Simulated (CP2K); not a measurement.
## NEXAFS of carbon tetrachloride from linear-response TDDFT

Wanted: line positions and strengths at the Cl L₂,₃ edge of carbon tetrachloride. Measured (X-ray absorption with high-harmonic source, quoted in Jahn-Teller Distortion and Dissociation of CCl$_4^+$ by Transient X-ray Spectroscopy Simultaneously at the Carbon K- and Chlorine L-Edge, arxiv:2204.13800, 2022): 2p3/2 → 7a1* at 200.4 eV, 2p1/2 → 7a1* at 202 eV, 2p3/2 → 8t2* at 203.2 eV and 2p1/2 → 8t2* at 204.8 eV.

Method: linear-response TDDFT with core-valence separation, all-electron GAPW, in CP2K 2026.2.

## (1) The starting structure

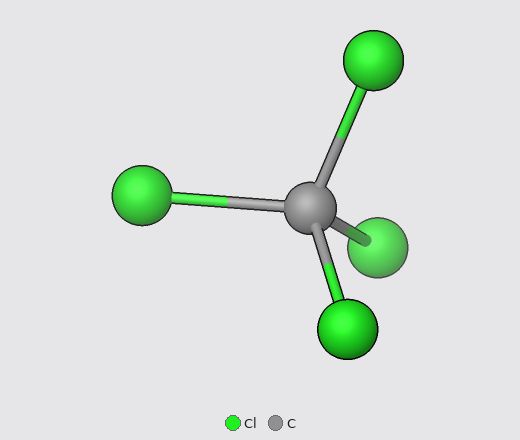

The starting structure, seen tilted (chlorine green, carbon grey).

Bond lengths: Cl1–C2 1.782 Å, C2–Cl3 1.782 Å, C2–Cl4 1.782 Å, C2–Cl5 1.782 Å. Angles: Cl1–C2–Cl3 109.5°, Cl1–C2–Cl4 109.5°, Cl1–C2–Cl5 109.5°, Cl3–C2–Cl4 109.5°, Cl3–C2–Cl5 109.5°, Cl4–C2–Cl5 109.5°.

## (2) Relaxing the start structure

The start structure is a rough guess, built from the bonding pattern.

Contents of run.inp:

```
&GLOBAL
  PROJECT mol
  RUN_TYPE GEO_OPT
  PRINT_LEVEL LOW
&END GLOBAL
&MOTION
  &GEO_OPT
    OPTIMIZER BFGS
    MAX_ITER 60
    MAX_FORCE 6.0E-4
    MAX_DR 6.0E-3
    RMS_DR 3.0E-3
  &END GEO_OPT
&END MOTION
&FORCE_EVAL
  &DFT
    BASIS_SET_FILE_NAME BASIS_MOLOPT_UZH
    POTENTIAL_FILE_NAME POTENTIAL_UZH
    CHARGE 0
    &MGRID
      CUTOFF 320
      REL_CUTOFF 40
    &END MGRID
    &SCF
      EPS_SCF 1.0E-6
      MAX_SCF 60
    &END SCF
    &XC
      &XC_FUNCTIONAL PBE
      &END XC_FUNCTIONAL
    &END XC
  &END DFT
  &SUBSYS
    &CELL
      ABC 10 10 10
      PERIODIC XYZ
    &END CELL
    &TOPOLOGY
      &CENTER_COORDINATES
      &END CENTER_COORDINATES
    &END TOPOLOGY
    &COORD
      Cl    1.357600   -1.150300   -0.091600
      C    -0.000000    0.000000    0.000000
      Cl    0.631800    1.666000   -0.005500
      Cl   -1.071900   -0.233300   -1.404000
      Cl   -0.917400   -0.282300    1.501100
    &END COORD
    &KIND Cl
      BASIS_SET TZV2P-MOLOPT-PBE-GTH-q7
      POTENTIAL GTH-PBE-q7
    &END KIND
    &KIND C
      BASIS_SET TZV2P-MOLOPT-PBE-GTH-q4
      POTENTIAL GTH-PBE-q4
    &END KIND
  &END SUBSYS
&END FORCE_EVAL
```

Run with:

```sh
$ OMP_NUM_THREADS=2 cp2k.psmp -i run.inp -o run.out
```

Numbers of over 12 decimals in the logs are rounded to 6 here.

What it wrote:

```text
 [... set-up lines ...]
 [... banner ...]
 TOTAL NUMBERS AND MAXIMUM NUMBERS
  Total number of            - Atomic kinds:                                   2
                             - Atoms:                                          5
                             - Shell sets:                                     5
                             - Shells:                                        45
                             - Primitive Cartesian functions:                 21
[...]
Total charge density on r-space grids:       -0.0000000027
  Total charge density g-space grids:          -0.0000000027
  Overlap energy of the core charge distribution:               7.91125e-09
  Self energy of the core charge distribution:               -148.138422
  Core Hamiltonian energy:                                     34.837227
  Hartree energy:                                              61.004195
  Exchange-correlation energy:                                -13.290733
  Total energy:                                               -65.587734
 ENERGY| Total FORCE_EVAL ( QS ) energy [hartree]            -65.587734
```

The job ended after 12 s (2 threads of Arm Neoverse V2, shared host; peak memory 0.58 GiB).

The optimisation converged. Bond lengths (Å): Cl1–C2 1.783, C2–Cl3 1.783, C2–Cl4 1.783, C2–Cl5 1.783.

## (3) Cl L₂,₃ edge, PBEh(45%), aug-pc-1

One atom of each bonding pattern is excited: Cl1 (bonded to C), counted 4 times.

Contents of run.inp:

```
&GLOBAL
  PROJECT mol
  RUN_TYPE ENERGY
  PRINT_LEVEL LOW
&END GLOBAL
&FORCE_EVAL
  &DFT
    BASIS_SET_FILE_NAME EMSL_BASIS_SETS
    POTENTIAL_FILE_NAME POTENTIAL
    AUTO_BASIS RI_XAS MEDIUM
    CHARGE 0
    &MGRID
      CUTOFF 300
      REL_CUTOFF 50
      NGRIDS 5
    &END MGRID
    &QS
      METHOD GAPW
    &END QS
    &POISSON
      PERIODIC NONE
      PSOLVER WAVELET
    &END POISSON
    &SCF
      SCF_GUESS ATOMIC
      EPS_SCF 1.0E-07
      MAX_SCF 60
    &END SCF
    &RELATIVISTIC
      METHOD ZORA
      ZORA_TYPE MP
      TRANSFORMATION ATOM
    &END RELATIVISTIC
    &XC
      &XC_FUNCTIONAL
        &HYB_GGA_XC_PBEH
          _BETA 0.45
        &END HYB_GGA_XC_PBEH
      &END XC_FUNCTIONAL
      &HF
        FRACTION 0.45
        &MEMORY
          MAX_MEMORY 3600
        &END MEMORY
      &END HF
    &END XC
    &XAS_TDP
      &DONOR_STATES
        DEFINE_EXCITED BY_INDEX
        ATOM_LIST 1
        STATE_TYPES 2p
        N_SEARCH 21
        LOCALIZE
      &END DONOR_STATES
      TAMM_DANCOFF T
      N_EXCITED 16
      EXCITATIONS RCS_SINGLET
      EXCITATIONS RCS_TRIPLET
      SOC
      GRID Cl 150 200
      &KERNEL
        RI_REGION 3
        &XC_FUNCTIONAL
          &HYB_GGA_XC_PBEH
            _BETA 0.45
          &END HYB_GGA_XC_PBEH
        &END XC_FUNCTIONAL
        &EXACT_EXCHANGE
          FRACTION 0.45
        &END EXACT_EXCHANGE
      &END KERNEL
    &END XAS_TDP
    &LOCALIZE
    &END LOCALIZE
  &END DFT
  &SUBSYS
    &CELL
      ABC 11 11 11
      PERIODIC NONE
    &END CELL
    &TOPOLOGY
      &CENTER_COORDINATES
      &END CENTER_COORDINATES
    &END TOPOLOGY
    &COORD
      Cl    1.358632   -1.150867   -0.091636
      C    -0.000021   -0.000266   -0.000050
      Cl    0.631978    1.666725   -0.005483
      Cl   -1.072667   -0.233270   -1.404786
      Cl   -0.917923   -0.282322    1.501955
    &END COORD
    &KIND Cl
      BASIS_SET aug-pc-1
      POTENTIAL ALL
    &END KIND
    &KIND C
      BASIS_SET aug-pc-1
      POTENTIAL ALL
    &END KIND
  &END SUBSYS
&END FORCE_EVAL
```

What it wrote:

```text
[banner, memory and clock lines left out]
 [... set-up lines ...]
 [... banner ...]
 TOTAL NUMBERS AND MAXIMUM NUMBERS
  Total number of            - Atomic kinds:                                   2
                             - Atoms:                                          5
                             - Shell sets:                                    40
                             - Shells:                                        53
                             - Primitive Cartesian functions:                107
                             - Cartesian basis functions:                    141
                             - Spherical basis functions:                    131
  Maximum angular momentum of the orbital basis functions:                     2
 SCF PARAMETERS         Density guess:                                    ATOMIC
                        max_scf:                                              60
                        max_scf_history:                                       0
                        max_diis:                                              4
                        eps_scf:                                        1.00E-07
                        eps_scf_history:                                0.00E+00
                        eps_diis:                                       1.00E-01
                        eps_eigval:                                     1.00E-05
                        level_shift [a.u.]:                             0.000000
                        Mixing method:                           DIRECT_P_MIXING
                        No outer SCF
 Extrapolation method: initial_guess
 Number of electrons:                                                         74
 Number of occupied orbitals:                                                 37
 Number of molecular orbitals:                                                37
 Number of orbital functions:                                                131
 Number of independent orbital functions:                                    131
 SCF WAVEFUNCTION OPTIMIZATION
  Step     Update method      Time    Convergence         Total energy    Change
     1 P_Mix/Diag. 0.40E+00    7.4     0.28602374     -1887.2936020015 -1.89E+03
     2 P_Mix/Diag. 0.40E+00    1.3     0.20623203     -1886.8710725020  4.23E-01
     3 P_Mix/Diag. 0.40E+00    1.1     0.12417477     -1886.6706738856  2.00E-01
     4 P_Mix/Diag. 0.40E+00    1.1     0.07558911     -1886.5700040444  1.01E-01
     5 DIIS/Diag.  0.37E-02    1.1     0.06987521     -1886.5168906204  5.31E-02
     6 DIIS/Diag.  0.26E-02    1.1     0.01121066     -1886.4481293412  6.88E-02
     7 DIIS/Diag.  0.85E-02    1.1     0.01292623     -1886.4478700649  2.59E-04
     8 DIIS/Diag.  0.94E-03    1.1     0.00142772     -1886.4481551748 -2.85E-04
     9 DIIS/Diag.  0.35E-04    1.1     0.00012855     -1886.4481588287 -3.65E-06
    10 DIIS/Diag.  0.17E-04    1.1     0.00002022     -1886.4481588397 -1.09E-08
    11 DIIS/Diag.  0.14E-04    1.1     0.00000534     -1886.4481588399 -2.62E-10
    12 DIIS/Diag.  0.83E-06    1.1     0.00000106     -1886.4481588402 -2.31E-10
    13 DIIS/Diag.  0.30E-06    1.1     0.00000023     -1886.4481588402 -3.41E-12
    14 DIIS/Diag.  0.13E-06    1.1     0.00000012     -1886.4481588402  2.27E-13
    15 DIIS/Diag.  0.29E-07    1.1     0.00000003     -1886.4481588402  9.09E-13
  *** SCF run converged in    15 steps ***
  Electronic density on regular grids:        -42.9161627458       31.0838372542
  Core density on regular grids:               74.0000000000        0.0000000000
  Hard and soft densities (Lebedev):         -123.1079109912      -92.0240757249
  Total Rho_soft + Rho1_hard - Rho1_soft      -73.9999980120
  Total charge density (r-space):               0.0000019880
  Total Rho_soft + Rho0_soft (g-space):        -0.0000002541
  Overlap energy of the core charge distribution:               4.71495e-08
  Self energy of the core charge distribution:               -824.482452
  Core Hamiltonian energy:                                  -1078.416620
  Hartree energy:                                             143.772945
  Exchange-correlation energy:                                -13.879426
  Hartree-Fock Exchange energy:                               -51.916679
  GAPW| Exc from hard and soft atomic rho1:                   -52.154021
  GAPW| local Eh = 1 center integrals:                         -9.371906
  Total energy:                                             -1886.448159
  !===========================================================================!
  !                              XAS TDP                                      !
  !    Starting TDDFPT driven X-rays absorption spectroscopy calculations     !
  !===========================================================================!
  # Create and initialize the XAS_TDP environment
 LOCALIZE| The spread relative to a set of orbitals is computed
 LOCALIZE| Orbitals to be localized: Those with index between          1 and       21
 LOCALIZE| Spread defined by the Berry phase operator
 LOCALIZE| Optimal unitary transformation generated by Jacobi algorithm
  XAS_TDP| Reference calculation: Restricted Closed-Shell Kohn-Sham
  XAS_TDP| Tamm-Dancoff Approximation (TDA): On
  XAS_TDP| Transition Dipole Representation: VELOCITY
  XAS_TDP| EPS_PGF_XAS: 1.0E-05 (= EPS_PGF_ORB)
  XAS_TDP| EPS_FILTER: 1.0E-10
  XAS_TDP| Radial Grid(s) Info: Kind,  na,  nr
                                  Cl, 150, 200
  XAS_TDP| RI Region's Radius:  3.00 Ang
  XAS_TDP| XC Kernel Functional(s) used for the kernel:
 [... set-up lines ...]
  XAS_TDP| Exact Exchange Kernel: Yes
  EXACT_EXCHANGE| Scale: 0.450
  EXACT_EXCHANGE| Potential : Coulomb
  EXACT_EXCHANGE| EPS_SCREENING: 1.0E-08
  XAS_TDP| Overlap matrix occupation:  1.00
  # Localizing core orbitals for better identification
    Spread Functional     sum_in -w_i ln(|z_in|^2)    sum_in w_i(1-|z_in|^2)
                          sum_in w_i(1-|z_in|^2)/n
    Initial Spread (Berry) :               116.9807335530       98.4813958002
                                             4.6895902762
    Localization by iterative Jacobi rotation
    Localization  for spin   1 converged in   5152 iterations
    Spread Functional     sum_in -w_i ln(|z_in|^2)    sum_in w_i(1-|z_in|^2)
                          sum_in w_i(1-|z_in|^2)/n
    Total Spread (Berry) :                   2.8304236551        2.8233630059
                                             0.1344458574
  # Diagonalize localized MOs wrt the KS matrix in the subspace of each excited
    atom for better donor state identification.
  # Assign the relevant subset of the   21  lowest energy MOs to excited atoms
                    Associated    Associated        Distance to   MO spread (Ang^2)
  Spin  MO index    atom index     atom kind    MO center (Ang)   -w_i ln(|z_ij|^2)
     1         1             1            Cl          1.878E-06           3.130E-03
     1         8             1            Cl          1.474E-03           6.535E-02
     1        10             1            Cl          1.383E-03           5.755E-02
     1        14             1            Cl          2.026E-05           5.744E-02
     1        15             1            Cl          2.048E-05           5.746E-02
  # Integrating the xc kernel on the atomic grids ...
      Excited atom, natoms in RI_REGION:
                 1                    5
  # Computing the RI 3-center Coulomb integrals ...
  # Computing the RI 3-center Exchange integrals for batch    1(/   1) of 1 atoms of kind: Cl
  # Start of calculations for donor state of type 2p for atom   1 of kind Cl
    The following localized MO(s) have been associated with the donor state(s)
    based on the overlap with the components of a minimal STO basis:
                                             Spin   MO index     overlap(sum)
                                                1         10          1.46074
                                                1         14          1.45421
                                                1         15          1.07290
    The next best overlap for spin 1 is 0.00827 for MO with index    8
    Mulliken population analysis retricted to the associated MO(s) yields:
                                                  Spin  MO index     charge
                                                     1        10      1.000
                                                     1        14      1.000
                                                     1        15      1.000
    Calculations done:
    First singlet XAS excitation energy (eV):                198.669086
    First triplet XAS excitation energy (eV):                198.440196
    First SOC XAS excitation energy (eV):                    197.914343
  !===========================================================================!
  !     End of TDDFPT driven X-rays absorption spectroscopy calculations      !
  !===========================================================================!
 ENERGY| Total FORCE_EVAL ( QS ) energy [hartree]          -1886.448159
```

Elapsed: 35 s, on 2 threads; peak memory 1.3 GiB; 58 s of CPU time.

131 basis functions. The leading line of an atom is its first one with 35 % of the strongest within 2.5 eV of its lowest line over the strength cut. The first lines with a strength over 0.0003, states within 0.01 eV together:

| atom | energy (eV) | states | strength, one atom |
| --- | --- | --- | --- |
| Cl1 (bonded to C), 4 alike | 198.06 | 2 | 0.0051 |
|  | 199.58 | 2 | 0.0033 |
|  | 201.47 | 2 | 0.0008 |
|  | 201.61 | 3 | 0.0004 |
|  | 201.64 | 1 | 0.0004 |
|  | 201.74 | 1 | 0.0004 |
|  | 201.85 | 6 | 0.0005 |

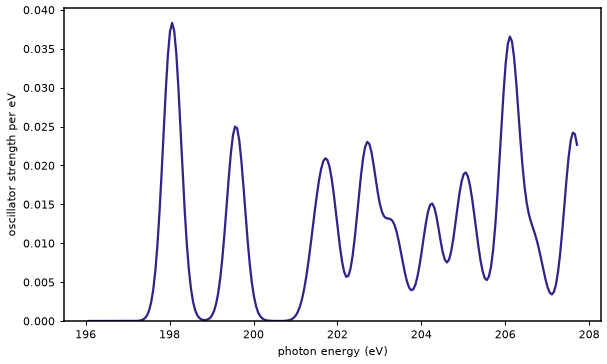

The Cl L₂,₃ spectrum of all atoms, Gaussian full width 0.5 eV.

## (4) GW2X correction, Cl L₂,₃ edge

Changed: GW2X switched on. The orbitals of the earlier run with this functional and basis are copied in, so most of the SCF is skipped.

Changes to run.inp since step 3:

```diff
@@ -24,3 +24,3 @@
     &SCF
-      SCF_GUESS ATOMIC
+      SCF_GUESS RESTART
       EPS_SCF 1.0E-07
@@ -71,2 +71,4 @@
       &END KERNEL
+      &GW2X
+      &END GW2X
     &END XAS_TDP
```

What it wrote:

```text
 [... SCF ...]
 Total energy:                                             -1886.448159
 [...]
  # Start of calculations for donor state of type 2p for atom   1 of kind Cl
    The following localized MO(s) have been associated with the donor state(s)
    based on the overlap with the components of a minimal STO basis:
                                             Spin   MO index     overlap(sum)
                                                1         10          1.46074
                                                1         14          1.45421
                                                1         15          1.07290
    The next best overlap for spin 1 is 0.00827 for MO with index    8
    Mulliken population analysis retricted to the associated MO(s) yields:
                                                  Spin  MO index     charge
                                                     1        10      1.000
                                                     1        14      1.000
                                                     1        15      1.000
    - GW2X correction for donor MO with spin  1 and MO index   10:
                             iteration                convergence (eV)
                                     1                       10.032825
                                     2                        1.088056
                                     3                        0.006118
      Final GW2X shift for this donor MO (eV):   3.432896
    - GW2X correction for donor MO with spin  1 and MO index   14:
                             iteration                convergence (eV)
                                     1                       10.084441
[...]
Final GW2X shift for this donor MO (eV):   3.542643
    - GW2X correction for donor MO with spin  1 and MO index   15:
                             iteration                convergence (eV)
[...]
2                        1.102688
                                     3                        0.006285
      Final GW2X shift for this donor MO (eV):   3.542703
    Calculations done:
    First singlet XAS excitation energy (eV):                202.211779
    First triplet XAS excitation energy (eV):                201.879039
    First SOC XAS excitation energy (eV):                    201.387098
    Ionization potentials for XPS (GW2X + SOC):              209.311534
                                                             207.910707
                                                             207.742729
  !===========================================================================!
  !     End of TDDFPT driven X-rays absorption spectroscopy calculations      !
  !===========================================================================!
 ENERGY| Total FORCE_EVAL ( QS ) energy [hartree]          -1883.868430
```

Wall time 23 s (2 threads); peak memory 1.3 GiB.

The closing ENERGY line (-1883.868 Ha) differs from the SCF total energy (-1886.448 Ha); it is printed after the GW2X step and isn't used here.

The lowest line over the strength cut lies at 201.59 eV, against 198.06 eV (PBEh(45%), aug-pc-1).

Core ionisation energies at this level: Cl1 207.74/207.91/209.31 eV; the 2p½ level lies 1.48 eV above the 2p3/2 pair.

## (5) Another functional, Cl L₂,₃ edge

Changed: functional from PBEh(45%) to PBEh(60%).

Changes to run.inp since step 3:

```diff
@@ -36,3 +36,3 @@
         &HYB_GGA_XC_PBEH
-          _BETA 0.45
+          _BETA 0.60
         &END HYB_GGA_XC_PBEH
@@ -40,3 +40,3 @@
       &HF
-        FRACTION 0.45
+        FRACTION 0.6
         &MEMORY
@@ -64,3 +64,3 @@
           &HYB_GGA_XC_PBEH
-            _BETA 0.45
+            _BETA 0.60
           &END HYB_GGA_XC_PBEH
@@ -68,3 +68,3 @@
         &EXACT_EXCHANGE
-          FRACTION 0.45
+          FRACTION 0.6
         &END EXACT_EXCHANGE
```

What it wrote:

```text
 [... SCF ...]
 Total energy:                                             -1886.530477
 [...]
  # Start of calculations for donor state of type 2p for atom   1 of kind Cl
    The following localized MO(s) have been associated with the donor state(s)
    based on the overlap with the components of a minimal STO basis:
                                             Spin   MO index     overlap(sum)
                                                1         10          1.45431
[...]
1        15      1.001
    Calculations done:
    First singlet XAS excitation energy (eV):                201.714735
    First triplet XAS excitation energy (eV):                201.378164
    First SOC XAS excitation energy (eV):                    200.880046
  !===========================================================================!
  !     End of TDDFPT driven X-rays absorption spectroscopy calculations      !
  !===========================================================================!
 ENERGY| Total FORCE_EVAL ( QS ) energy [hartree]          -1886.530477
```

The job ended after 40 s (2 threads; peak memory 1.3 GiB).

The lowest line over the strength cut lies at 201.08 eV, against 198.06 eV (PBEh(45%), aug-pc-1).

[end of part 1 of 2]

[Banner, clock and machine lines of the logs are left out without a mark of their own.]

[Logs are printed without paths, hosts, clocks, repeated set-up lines and the standing remarks that a program may print on its own settings, such as how far it seeks lower states.]

[Hosts, paths, dates, database ids (printed as entryN), source tags and the programs' standing remarks are cut or masked in the printed files.]
